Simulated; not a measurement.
# TiClO: which moments are parallel?

TiClO, orthorhombic, space group Pmmn (No. 59). Collinear spins, r²SCAN+U. Red arrows stand for moments up, blue ones for moments down; the arrows' direction in space is only a way to draw them. Other atoms are drawn small. Thin lines mark a cell that repeats in the calculation.

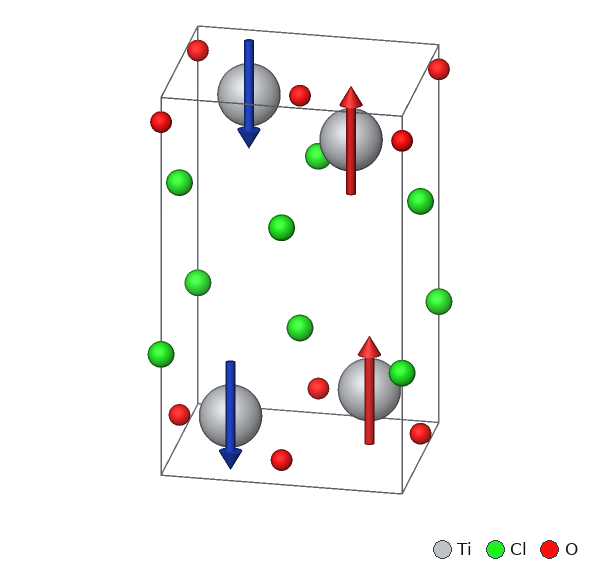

The Ti atoms carry 0.66 μB each, as the program attributes them to the atoms. Counted once each, as many moments point up as down, so the order is antiferromagnetic. Seen from any one Ti atom, of the 4 Ti at 3.21 Å, 2 are parallel and 2 antiparallel; both Ti at 3.38 Å are antiparallel; both Ti at 3.79 Å are antiparallel. Whether this order is the lowest in energy takes runs of other orders to tell.

Cost of the run (SCF, r2SCAN+U, spin-polarised, TiClO, 12 atoms, k-mesh 6×8×4, cutoff 500 eV): 77 s of wall time on 4 threads of Arm Neoverse V1, shared host.
